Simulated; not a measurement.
# Charge states of I_P in GaP

I on a P site (I_P) in GaP (F4̄3m), in a supercell of 54 atoms. The energies are r²SCAN results of an electronic-structure code. Formation energies are given with chemical potentials of the pure elements. For P that is the P-rich limit. Other conditions shift all charge states alike, by an amount that depends on the compounds of I too. The solid line is the lowest formation energy, dotted lines continue each charge state, and the slope is the charge.

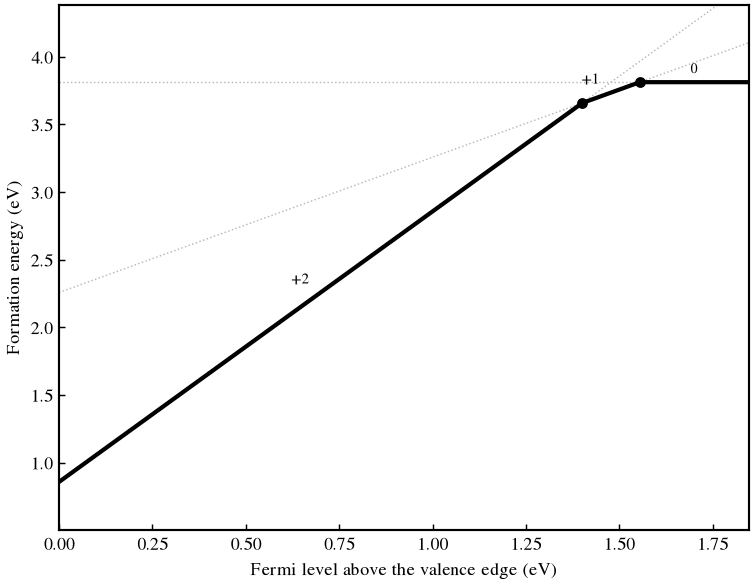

**Where is the level ε(+2/+1)?** 1.40 eV above the valence edge, which is 0.45 eV below the conduction edge.

**Does it act as a donor or an acceptor when the Fermi level is in the middle of the gap?** As a donor: it is positively charged.

Charge states from +2 to −1 were run. In charge state −1 carriers would sit in a band of the host, so it is left out. Charged states carry corrections for the periodic images and the potential's zero, of up to 1.03 eV. The gap is 1.85 eV in r²SCAN, as a rule still less than the measured one. The chemical potential of I is that of the pure element; where a compound with the host's elements holds it more firmly, the true limit is lower, which raises all these energies alike and leaves the levels alone.

Unless a measurement is named, the values are calculated.

Measured cost of this study's runs, whether or not they are used above, all on 4 threads of Intel Xeon Platinum 8259CL at 2.50GHz (Skylake/Cascade Lake), shared host:

| run | level | formula | atoms | charge | k-mesh | cutoff | runs | wall time |
| --- | --- | --- | --- | --- | --- | --- | --- | --- |
| relaxation of atoms | r2SCAN, spin-polarised | Ga27P26I | 54 | -1 | 2×2×2 | 500 eV | 1 | 45 min |
| relaxation of atoms | r2SCAN | Ga27P26I | 54 | 0 | 2×2×2 | 500 eV | 1 | 22 min |
| relaxation of atoms | r2SCAN, spin-polarised | Ga27P26I | 54 | +1 | 2×2×2 | 500 eV | 1 | 23 min |
| relaxation of atoms | r2SCAN | Ga27P26I | 54 | +2 | 2×2×2 | 500 eV | 1 | 7.2 min |
| relaxation of atoms | r2SCAN, spin-polarised | Ga27P26I | 54 | 0 | 2×2×2 | 500 eV | 1 | 38 min |
| relaxation of atoms | r2SCAN | GaP | 2 | 0 | 6×6×6 | 500 eV | 1 | 3 s |
| SCF and fields at the nuclei, from a saved state | r2SCAN, spin-polarised | Ga27P26I | 54 | -1 | 2×2×2 | 500 eV | 1 | 3 min |
| SCF, from a saved state | r2SCAN | Ga27P26I | 54 | 0 | 2×2×2 | 500 eV | 4 | 90 s to 2.5 min each |
| SCF and fields at the nuclei, from a saved state | r2SCAN, spin-polarised | Ga27P26I | 54 | +1 | 2×2×2 | 500 eV | 1 | 3.2 min |
| SCF, from a saved state | r2SCAN | Ga27P26I | 54 | +2 | 2×2×2 | 500 eV | 1 | 78 s |
| SCF and fields at the nuclei, from a saved state | r2SCAN, spin-polarised | Ga27P26I | 54 | 0 | 2×2×2 | 500 eV | 1 | 3.5 min |
| SCF and bands | r2SCAN | GaP | 2 | 0 | 6×6×6 | 500 eV | 1 | 4.6 s |
| place-levels (post-processing) | r2SCAN | Ga27P26I | 54 | 0 | – | – | 1 | 0.7 s |

Each time is that of one step. Some steps read the files of earlier runs, which need not all be listed here.
